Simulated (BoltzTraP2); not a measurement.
# CdTe: the thermopower peaks and the band gap

CdTe, cubic, space group F4̄3m (No. 216), with a = 6.410 Å. Bands from the unnamed code with PBE, interpolated and summed by BoltzTraP2 with a constant relaxation time.

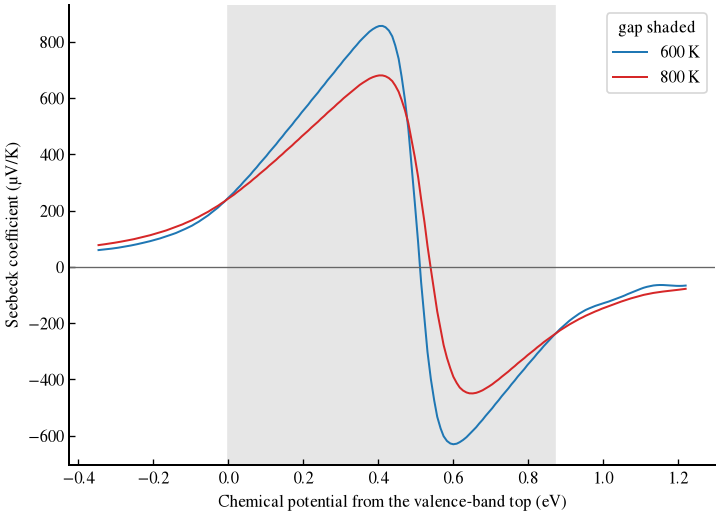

At 600 K S reaches 856 µV/K on the hole side of the gap and −630 µV/K on the electron side. It passes through zero at 0.51 eV, where the parts of holes and electrons cancel. The rule of Goldsmid and Sharp, E_g ≈ 2e|S|T at the largest |S|, gives 1.03 eV; the gap of these bands is 0.87 eV. The rule is rough where one side conducts better than the other, as here. PBE tends to make gaps too small, and the peaks with them. Spin–orbit coupling is left out; it would split the bands at the edges, which can change the curves for holes most.

Values given without a source come from calculations.

Measured cost of this study's runs, whether or not they are used above (PBE, CdTe, 2 atoms), all on 4 threads of Intel Xeon Platinum 8488C (Sapphire Rapids), shared host:

| program | run | k-mesh | cutoff | dense mesh | wall time |
| --- | --- | --- | --- | --- | --- |
| unnamed code | SCF | 8×8×8 | 420 eV | – | 0.91 s |
| unnamed code | SCF, dense-mesh levels and bands, from a saved state | 8×8×8 | 420 eV | 18×18×18 | 4.5 s |
| BoltzTraP2 | BoltzTraP2 interpolation and integration | – | – | 18×18×18 | 4.4 s |
